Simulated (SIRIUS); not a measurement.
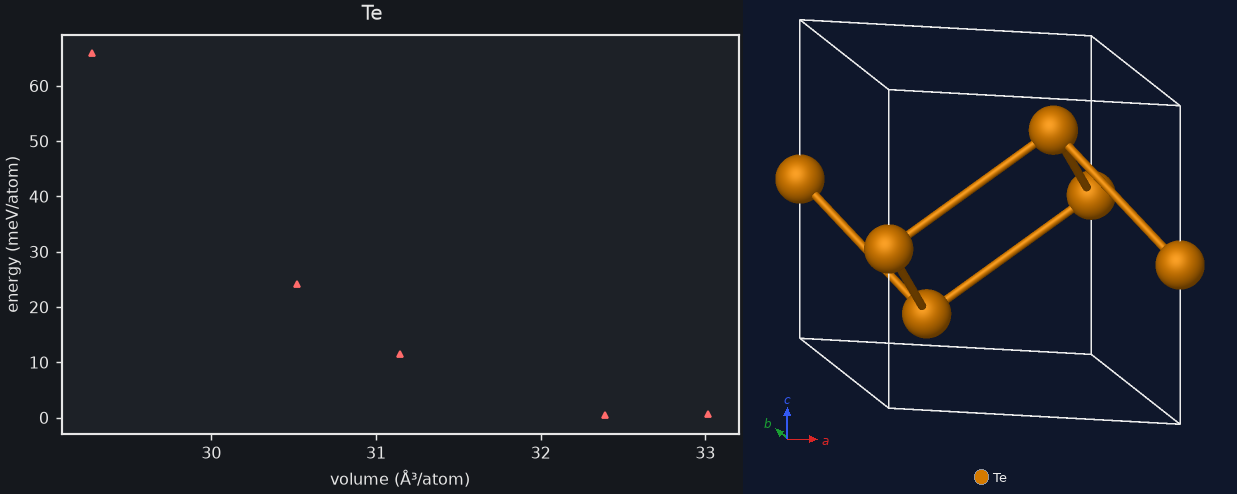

Plotted: energy against volume for Te, space group R-3m (No. 166). The conventional cell is drawn beside the plot.

Structure:
```
CELL_PARAMETERS angstrom
2.30590 1.33131 1.69095
-2.30590 1.33131 1.69095
0.00000 -2.66263 1.69095
ATOMIC_POSITIONS crystal
Te 0.50000 0.50000 0.50000
```

Calculation (SIRIUS 7.12.0): all-electron LAPW DFT, no spin polarisation; energies at scaled volumes of the given cell, shape and fractions fixed, counted from the fit's minimum, third-order Birch-Murnaghan fit. Level: PBE.

k mesh 9×9×9; occupations Fermi–Dirac; smearing width 0.05 eV; potentials all electron FP LAPW; program settings basis apw+lo standard, gk cutoff 3.31 1/bohr, pw cutoff 20 1/bohr.

The points at volume 29.90 Å³/atom and 31.77 Å³/atom are left out of the plot. What values does the calculation give there?

```csv
volume (Å³/atom),energy (meV/atom)
29.90,42.18
31.77,3.82
```

Limits of the calculation: shape and atomic fractions are frozen while scaling, which makes layered, chain and framework solids too stiff.

Cost: the PBE equation of state behind this took 3.6 min of wall time on one thread of Arm Neoverse V1. The host was shared with other jobs, which can slow a run.
